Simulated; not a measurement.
# How SrTiO₃ refracts light

Tausonite (SrTiO₃), space group Pm3̄m (No. 221), with a = 3.892 Å. The program computed the response with PBEsol, from independent transitions between the bands, on a mesh of 8 × 8 × 8 k-points with the bands interpolated in between, with Gaussian lines of 0.17 eV full width. The curves follow from the dielectric function.

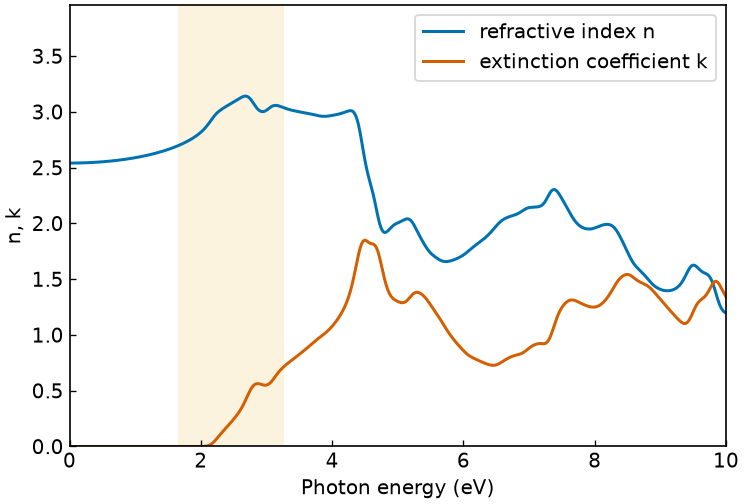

Far below the gap n is 2.54, and at 1 eV it has grown to 2.59. The smallest vertical gap is 2.19 eV. k, which sets how fast the wave dies away, is largest at 4.5 eV (1.85). Visible light is shaded.

Excitons are missing, so measured absorption is stronger near its onset. Local fields are left out too. The smallest gap of all, 1.86 eV, is indirect; the weak absorption that sets in there needs phonons and is missing here. PBEsol as a rule gives too small gaps, so direct absorption probably starts at a higher energy in the real crystal.

Measured cost: 6.8 s on 4 threads of AMD EPYC 9B45 (Zen 5), shared host (SCF, optical response and bands, PBEsol, SrTiO3, 5 atoms, k-mesh 6×6×6, cutoff 420 eV, dense mesh 8×8×8).
